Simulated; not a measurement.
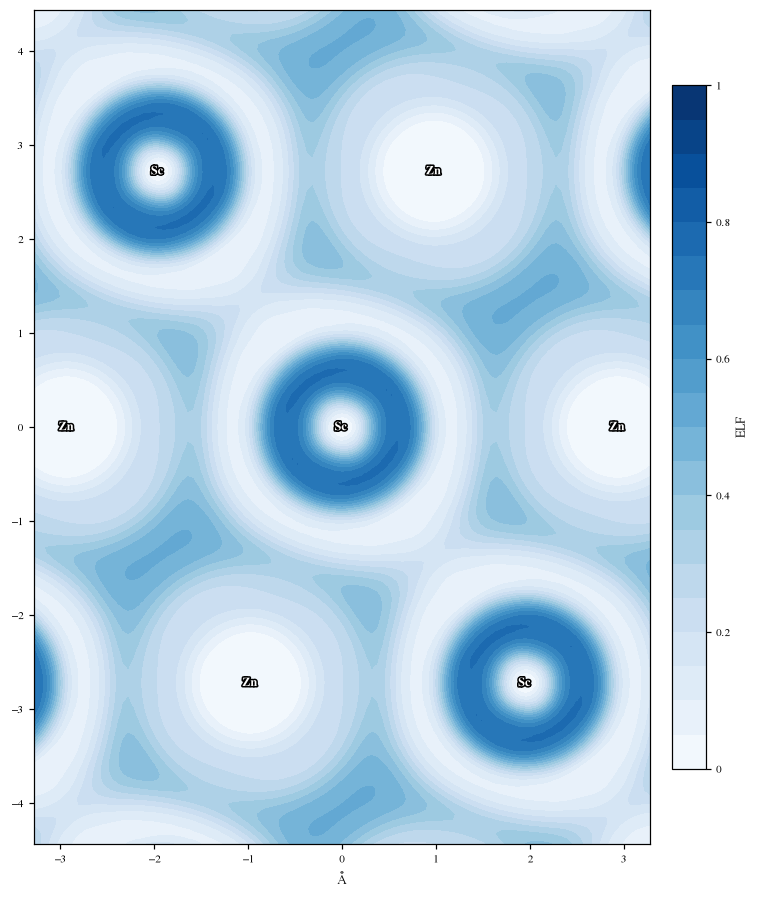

ScZn. Electron localisation function on the (110) plane of the conventional cell.

Space group R-3m; changed on purpose from its base cell (equal xy, yz and zx shear strains of +1 %, PAW files); computed pressure about −3 GPa in this cell; computed without spin polarisation.

Theory: DFT, PBEsol, PAW with the program's default frozen-core files, scalar-relativistic.

Core electrons are frozen (PAW), and the valence fields are smoothed inside the atomic spheres.

```yaml
crystal:
  lattice:
    - [3.33325, -3.33325, 0.00000]
    - [0.00000, 3.33325, -3.33325]
    - [3.38350, 3.38350, 3.38350]
  atoms:
    - { symbol: Sc, position: [0.00000, 0.00000, 0.00000] }
    - { symbol: Sc, position: [0.66667, 0.33333, 0.33333] }
    - { symbol: Sc, position: [0.33333, 0.66667, 0.66667] }
    - { symbol: Zn, position: [0.33333, 0.66667, 0.16667] }
    - { symbol: Zn, position: [0.00000, 0.00000, 0.50000] }
    - { symbol: Zn, position: [0.66667, 0.33333, 0.83333] }
```

Question: Describe what can be read from this map.

Answer: The plane passes through Sc and Zn nuclei.
Sc–Zn (2.89 Å): the ELF is about 0.25 at the midpoint: no localised pair shows between them.
The features right at Sc lie inside the PAW spheres, where the map follows smoothed inner orbitals and isn't to be read closely.

Question: Metal or insulator at this level of theory?

Answer: It is gapless in this calculation (a metal or semimetal).

Time and hardware: the run behind this (2 atoms in its input) took 7 s of wall time on one thread of Arm Neoverse V1, with a peak memory of 0.41 GiB. Command: `dft run input.yaml --threads 1 --pin off --max-ram 3072MiB --backend cpu --events-out ev --progress --plain --runs-dir out`. The host was shared, so the time is rough. The program was a development build.
